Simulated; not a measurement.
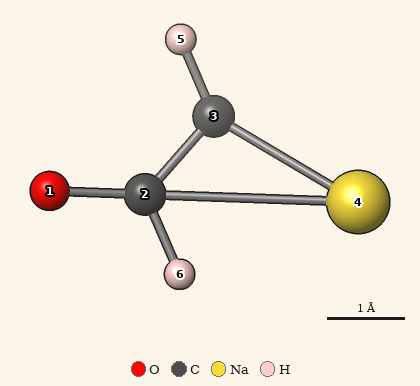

*The input geometry (ball-and-stick view, seen on its broad side; atoms are numbered from 1 in the order of the input). Sticks mark near contacts.*

Bond lengths as drawn: C–C 1.39 Å, C–H 1.10 to 1.14 Å, C–Na 2.23 to 2.80 Å and C–O 1.26 Å.

# Run report: C2H2NaO (charge −1), single-point calculation

C2H2NaO, charge −1, computed with RKS PBE0-D4/def2-TZVPPD.

The geometry comes from this level: PBE0-D4/def2-TZVPD.

**The input**
```yaml
crystal:
  periodic: [false, false, false]
  atoms:
    - {symbol: O, position_ang: [-0.313248, 1.282211, -0.516492]}
    - {symbol: C, position_ang: [-0.018617, 0.147170, -0.053346]}
    - {symbol: C, position_ang: [1.166102, -0.579607, -0.161716]}
    - {symbol: Na, position_ang: [0.703927, -2.175978, 1.322773]}
    - {symbol: H, position_ang: [2.001395, -0.023810, -0.608823]}
    - {symbol: H, position_ang: [-0.871503, -0.395266, 0.474567]}
basis:
  gaussian: {orbitals: "def2-TZVPPD.json"}
total_charge: -1
hamiltonian: {xc: pbe0, dispersion: d4}
output: {orbitals: {seedname: orbitals}}
```

Launched with:
```bash
dft run in.yaml --threads 2 --pin off --events-out ev --progress --plain --max-ram 4352MiB
```

**Log**
```
Functional definition: PBE0
  name "PBE0"
  cite "Adamo & Barone, J. Chem. Phys. 110, 6158 (1999) doi:10.1063/1.478522"
  cite "Perdew, Burke & Ernzerhof, Phys. Rev. Lett. 77, 3865 (1996) doi:10.1103/PhysRevLett.77.3865"
  parent pbe
  parameter a = 0.25
  parameter kappa = 0.804
  parameter beta = 0.06672455060314922
  exchange = (1 - a)*pbe_x(kappa = kappa, mu = beta*pi^2/3) + a*exact_x
  correlation = pbe_c(beta = beta)
980 factors; their error is unknown
mean field evaluation 1: about -8555.8650 eV, gradient 4.6e1 eV
mean field evaluation 2: about -8490.4134 eV, gradient 1.0e2 eV
mean field evaluation 4: about -8560.7348 eV, gradient 2.1e1 eV
mean field evaluation 8: about -8562.0188 eV, gradient 1.0e0 eV
mean field evaluation 16: about -8562.0570 eV, gradient 5.0e-3 eV
mean field evaluation 32: about -8562.0306 eV, gradient 7.4e-1 eV
mean field -8562.05696771 eV, -314.6497899928 hartree, gradient 5.9e-5 eV, S^2 0.000000; 3 other end points of the search recorded, 0 dependent functions left out
reference -8562.05702406 eV, -314.6497920636 hartree; 17, 17 occupied and 166, 166 virtual orbitals, 980 factors
Total energy: -8562.15340110 eV, -314.6533338543 hartree
```

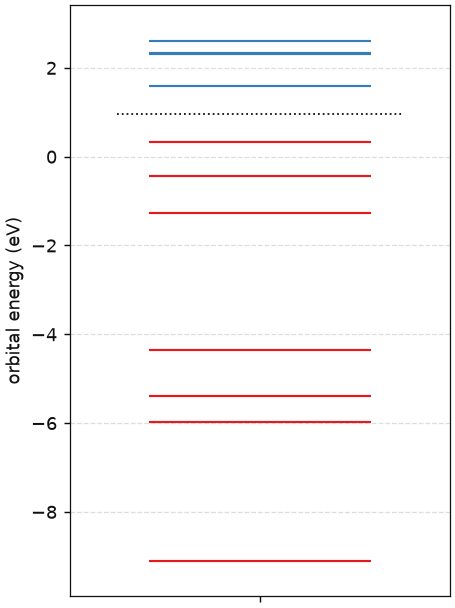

*Orbital energies near the frontier; the dotted line parts filled from empty levels, and levels within 0.02 eV of each other stand side by side.*

Highest filled 0.33 eV, lowest empty 1.59 eV, 1.26 eV apart.

**Key numbers**

| quantity | value |
| --- | --- |
| outcome | converged |
| total energy | −8562.1534 eV |
| mean-field energy | −8562.0570 eV |
| dispersion energy | −0.0964 eV |
| SCF solution under orbital rotations | stable |
| HOMO | 0.33 eV |
| LUMO | 1.59 eV |
| hardware | 2 threads of Arm Neoverse V2, 23 GiB of memory available, shared host |
| wall time | 4.5 s (CPU time 8.6 s) |
| peak memory | 0.37 GiB |

**Remarks**

The highest filled orbital lies above zero: either the extra electron isn't bound at this level, or the self-interaction error of the functional lifts the level.
